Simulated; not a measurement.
# In₂S₃O₁₂: crystal structure

In₂S₃O₁₂, trigonal, space group R3̄ (No. 148); a = 8.459 Å and c = 23.343 Å. This is the relaxed structure, by r²SCAN.

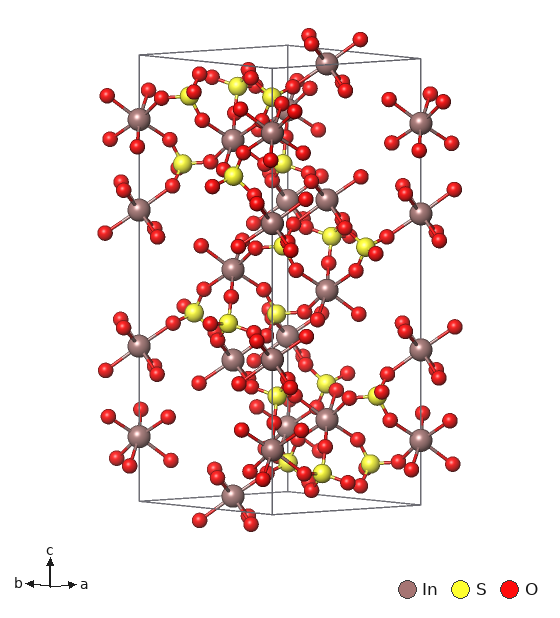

The frame is the conventional cell. Atoms beyond the cell are drawn where they complete the neighbours of those inside.

Each In has six O neighbours, 2.13–2.14 Å away, at the corners of a distorted octahedron. Each S has four O neighbours, 1.47–1.48 Å away, at the corners of a tetrahedron. No two InO₆ octahedra have an atom in common. No two SO₄ tetrahedra have an atom in common. Each O is bound to one In and one S. The bonds link all atoms into one three-dimensional net.

The conventional cell holds 6 formula units in 1446.6 Å³, which makes a density of 3.57 g/cm³. The structure is taken as given: this run doesn't tell whether it is the form that the compound takes at room conditions.

Measured cost: 3.8 min on 4 threads of Arm Neoverse V1, shared host (cell relaxation, r2SCAN, In2S3O12, 34 atoms, k-mesh 4×4×4, cutoff 500 eV).
